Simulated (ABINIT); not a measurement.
# The band structure of CsBr

CsBr, cubic, space group Pm3̄m (No. 221); a = 4.286 Å. The plot shows bands calculated in ABINIT with the PBE functional (a plane-wave cutoff of 517 eV). Dots are the computed points. Zero is the top of the valence band.

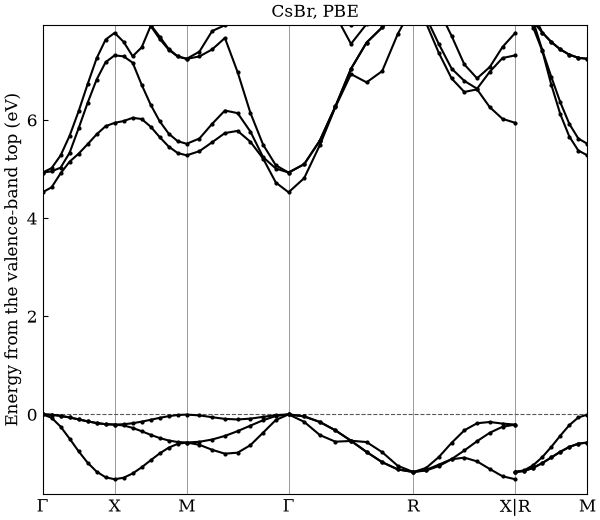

## Read from the plot

1. Where on the path does the valence band peak?
2. Where is the bottom of the conduction band?
3. Is the gap on this path direct, and how large is it?

## Answers

1. At Γ. Another maximum, at M, lies only 4 meV lower.
2. At Γ.
3. Direct, 4.53 eV.

PBE as a rule gives too small a gap, so the measured one is probably larger. The run leaves out spin–orbit coupling, which splits some of these bands by up to a few tenths of an eV.

Wall times in the study that this comes from, which may hold more runs than are used here (ABINIT, PBE, CsBr, 2 atoms, cutoff 19 Ha), all on 4 MPI ranks of Arm Neoverse V1, shared host:

| run | k-mesh | wall time |
| --- | --- | --- |
| SCF | 6×6×6 | 5.5 s |
| bands | – | 7.9 s |

Each time is that of one step. Some steps read the files of earlier runs, which need not all be listed here.
